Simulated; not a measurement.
# Run report: Ga, single-point calculation

Ga (P2₁/m, 2 atoms in the cell), computed with DFT PBE, scalar-relativistic, plane waves, PAW; levels and slopes on a dense k mesh at the converged density, no spin polarisation.

The structure derives from a Materials Project entry. Figures and captions count atoms from 1; the log counts them from 0 in places.

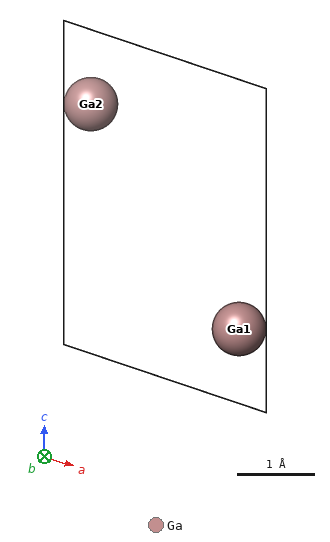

*The structure as given in the input (ball-and-stick view of the cell of the calculation, along the b axis; atoms are numbered from 1 in the order of the input).*

Near neighbours in the crystal (not all of them lie inside the picture): Ga has 8 Ga at 2.71 to 2.84 Å.

The input
```yaml
crystal:
  lattice:
    - [2.77842208, 0.0, 0.0]
    - [0.0, 3.28160879, 0.0]
    - [-1.3434311, 0.0, 3.99027318]
  atoms:
    - { symbol: Ga, position: [0.86540373, 0.25, 0.22983317] }
    - { symbol: Ga, position: [0.13459627, 0.75, 0.77016683] }
basis:
  ecutwfc: 420
kpoints:
  mp_grid: { grid: [16, 12, 10] }
hamiltonian:
  xc: pbe
scf:
  occupations: { method: gaussian, width: 0.05 }
output:
  forces: true
  eigenvalues: true
  eigenstates:
    nscf_kmesh: { grid: [18, 14, 12] }
    top_band: c6
    de_dk: true
    localisation: false
  stress: true
checkpoint:
  write: ck
  compress: false
  write_wavefunctions: false
  write_every: 100000
```

Run as:
```bash
dft run input.yaml --threads 1 --pin off --max-ram 3072MiB --backend cpu --events-out ev --progress --plain --runs-dir out
```

The program's output
```
Engine: dft, x86_64-unknown-linux-gnu
Pseudopotentials: kind: paw
Pseudopotential: Ga, paw, valence charge 13, recommended cutoff 420 eV (normal), Ga.paw
Functional definition: PBE
  parameter kappa = 0.804
  parameter beta = 0.06672455060314922
  exchange = pbe_x(kappa = kappa, mu = beta*pi^2/3)
  correlation = pbe_c(beta = beta)
Crystal: 2 atoms, lattice volume = 36.382 Å³
Basis set: ecut = 420 eV, 699 PW (Γ), exchange–correlation on 40×48×60 points (8 copies of the dense FFT grid, shifted against one another)
Bands: 17, of which v1, the nominal top of the filled ones, is band 13 counted from 1 (12 counted from 0)
Symmetry: 4 space group operations
Space group: P21/m (ITA 11), of the structure as read, at distance tolerance 3.3e-5 Å
k-points: 574 of 1920
Non-local potential: Ga, projectors of the file, l = 0: 2, l = 1: 2, l = 2: 3, l = 3: 1
PAW form: soft (Blöchl's): semilocal exchange-correlation on the pseudo side does not see the compensation charge
PAW one-centre angular grid: Ga, 590 points (default); XC on 64 Gauss nodes
Initial density: superposition of atomic densities (neutral atoms: chi_scale 0, normalization atom), corrected by the library's trained network
Initial wavefunctions: pseudopotential atomic-orbital guess
Functional: x = pbe(κ = 0.804, μ = 0.2195149727645171), c = pbe(β = 0.06672455060314922)
SCF iter   1: F=—  HF=-7565.988796 eV  |F-HF|=—  |Δ(HF+E_count)|=         —  Δρ=1.14e-3  dr2=7.70e-4  ethr=1.77e-3  ⟨swp⟩=5.4  Hψ=44760  notcnv=0
preconditioner: auto → Kerker (q_TF=auto, 2.580 Å⁻¹)  [metal: Δε(μ)=0.009 eV  Ē_g=17.318 eV  σ=0.050 eV  W_gap=0.10  n_scr=12 (ndim 8)  ℏωp=31.4 eV  f_vac=0.000  D(μ)=0.85/eV (n_scr^D=4)]
SCF iter   2: F=—  HF=-7565.988234 eV  |F-HF|=—  |Δ(HF+E_count)|=   5.62e-4  Δρ=8.83e-4  dr2=3.70e-4  ethr=2.96e-6  ⟨swp⟩=2.0  Hψ=20821  notcnv=0
SCF iter   3: F=—  HF=-7565.988206 eV  |F-HF|=—  |Δ(HF+E_count)|=   2.77e-5  Δρ=4.38e-4  dr2=1.37e-4  ethr=1.42e-6  ⟨swp⟩=2.0  Hψ=15473  notcnv=0
SCF iter   4: F=—  HF=-7565.988198 eV  |F-HF|=—  |Δ(HF+E_count)|=   7.81e-6  Δρ=2.39e-4  dr2=9.68e-6  ethr=5.27e-7  ⟨swp⟩=2.4  Hψ=13400  notcnv=0
SCF iter   5: F=—  HF=-7565.988183 eV  |F-HF|=—  |Δ(HF+E_count)|=   1.48e-5  Δρ=6.53e-5  dr2=9.32e-7  ethr=3.72e-8  ⟨swp⟩=2.0  Hψ=16415  notcnv=0
SCF iter   6: F=—  HF=-7565.988182 eV  |F-HF|=—  |Δ(HF+E_count)|=   1.24e-6  Δρ=1.58e-5  dr2=5.06e-8  ethr=3.59e-9  ⟨swp⟩=2.5  Hψ=14818  notcnv=0
SCF iter   7: F=—  HF=-7565.988182 eV  |F-HF|=—  |Δ(HF+E_count)|=   2.87e-8  Δρ=2.49e-6  dr2=2.32e-9  ethr=1.95e-10  ⟨swp⟩=2.0  Hψ=16373  notcnv=0
SCF iter   8: F=—  HF=-7565.988182 eV  |F-HF|=—  |Δ(HF+E_count)|=   1.19e-9  Δρ=2.16e-6  dr2=9.05e-10  ethr=8.91e-12  ⟨swp⟩=2.0  Hψ=17087  notcnv=0
SCF iter   9: F=—  HF=-7565.988182 eV  |F-HF|=—  |Δ(HF+E_count)|=  6.24e-10  Δρ=4.92e-7  dr2=4.86e-11  ethr=3.48e-12  ⟨swp⟩=2.0  Hψ=16317  notcnv=0
SCF iter  10: F=-7565.988182 eV  HF=-7565.988182 eV  |F-HF|=1.82e-12  |Δ(HF+E_count)|=  2.73e-11  Δρ=2.59e-8  dr2=1.39e-13  ethr=1.00e-12  ⟨swp⟩=5.8  Hψ=44229  notcnv=0
SCF 1 converged in 10 iterations: F = -7565.988182 eV  dr2 = 1.39e-13
  greatest PAW one-centre occupation: 0.994 electrons in one spin orbital (limit 2), on the Ga atom at site 1 (counted from 0), in its partial waves of l = 2
```

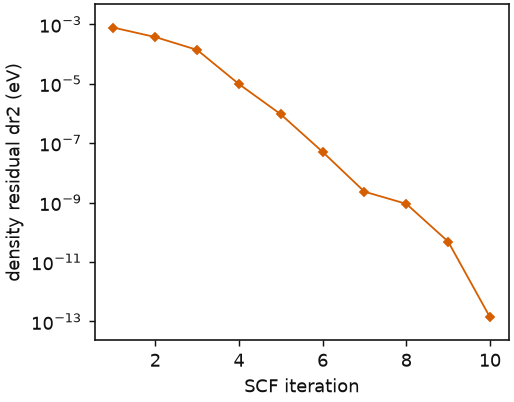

*Convergence of the self-consistent field: density residual dr2 against the SCF iteration.*

The residual falls at every step.

```
NSCF: frozen V_eff on 880 k-points
SCF converged after 10 iterations
Free energy (F): -7565.988182 eV
Harris-Foulkes:  -7565.988182 eV  (|F-HF|=1.82e-12)
Internal energy: -7565.987122 eV  (E = F + TS)
E sigma→0 (E₀):  -7565.987652 eV
Entropy (-TS):   -0.001061 eV (-0.530 meV/atom)
Fermi energy:    10.237669 eV
--- Per-component energies (eV) ---
  E_band       = -61.357456
  E_kinetic    = 230.621069
  E_local      = -3563.319910  (includes V_loc(G=0)·N_el)
  E_nonlocal   = 844.840513
  E_hartree    = 1677.977761
  E_xc         = -139.231550
  E_vxc        = -117.015725  (∫ρ·V_xc dr)
  E_paw        = -3971.759176  (= ΣΔE_a)
  E_vpaw       = -812.438731  (= ΣTr[D̂ρ^β])
  E_aug_tail   = -0.000209  (compensation charges beyond the density's cutoff)
  E_ewald      = -2645.115620
  E_smearing   = -0.001061  (= −TS)
  E_closure    = 0.000000  (closes the sum)
  Σ components = -7565.988182   (vs F -7565.988182, Δ=0.00e0)
--- Forces (eV/Å), atoms counted from 1 ---
  atom   1  Ga    -0.01055547    -0.00000000     0.09681936
  atom   2  Ga     0.01055547     0.00000000    -0.09681936
  max |Σ_I F_I| component: 1.39e-17 eV/Å
--- Stress (GPa, compression-positive) ---
        1.846642       0.000000      -0.387774
        0.000000       3.465559      -0.000000
       -0.387774      -0.000000       3.638928
  P = ⅓ Tr σ = 2.9837 GPa (29.837 kbar)
--- Band table (eV; the first three rows and the last of 574) ---
  k-point 0: bands = ["-4.9955", "-4.9847", "-4.9290", "-4.9212", "-4.6627", "-4.6611", "-4.6054", "-4.5986", "-4.5954", "-4.4551", "-1.2336", "8.0864", "8.7178", "11.9844", "15.7692", "19.3464", "20.5033"]
  k-point 1: bands = ["-4.9974", "-4.9732", "-4.9477", "-4.8902", "-4.6779", "-4.6672", "-4.6023", "-4.5926", "-4.5892", "-4.4695", "-1.1397", "6.6115", "10.3137", "12.0944", "15.9046", "18.8734", "19.9979"]
  k-point 2: bands = ["-5.0147", "-4.9397", "-4.9347", "-4.8563", "-4.7026", "-4.6797", "-4.6231", "-4.5801", "-4.5616", "-4.5106", "-0.8579", "5.0191", "12.2229", "12.4206", "16.3532", "18.2366", "18.5886"]
  k-point 573: bands = ["-4.9459", "-4.9459", "-4.9068", "-4.9068", "-4.6677", "-4.6677", "-4.6113", "-4.6113", "-4.4821", "-4.4821", "7.3559", "7.3559", "8.4507", "8.4507", "12.1238", "12.1238", "14.5652"]
--- Fermi surface from the table of eigenstates, both spin states counted (twice the sheets' area in a run without spin) ---
  How far the three rows differ hints at the mesh's error and does not bound it.
  reading                E - E_F (eV)   area (Å⁻²)  resistivity times mean free path along x, y, z (Ω·m²), under one mean free path over the surface
  by tetrahedra               -0.0163       42.327  8.7326e-16  5.7000e-16  7.9928e-16
  by the states' slopes       -0.0424       45.151  7.5613e-16  5.6009e-16  7.5709e-16
  on every second point       -0.0341       37.988  1.0279e-15  6.4030e-16  8.4169e-16
```

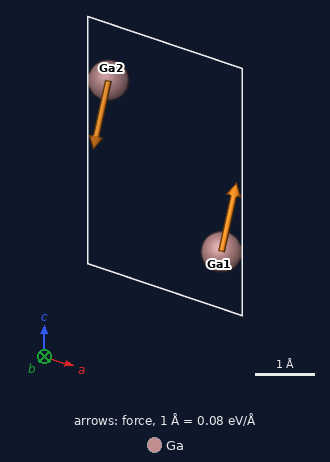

*Forces on the atoms as orange arrows (ball-and-stick view of the cell of the calculation, along the b axis; atoms are numbered from 1 in the order of the input).*

The largest act on Ga1, Ga2 (0.10 eV/Å). The geometry is not a stationary point of this energy.

Summary

```tsv
quantity	value
outcome	converged
space group (tolerance 0.01 Å)	P2₁/m (11)
electrons treated	26
free energy	−7565.9882 eV
Fermi energy	10.238 eV
pressure	2.98 GPa
largest force (length of the vector)	0.097 eV/Å
hardware	1 thread of Intel Xeon (Granite Rapids), 128 GiB of memory available, shared host
wall time	19 s
peak memory	0.6 GiB
```
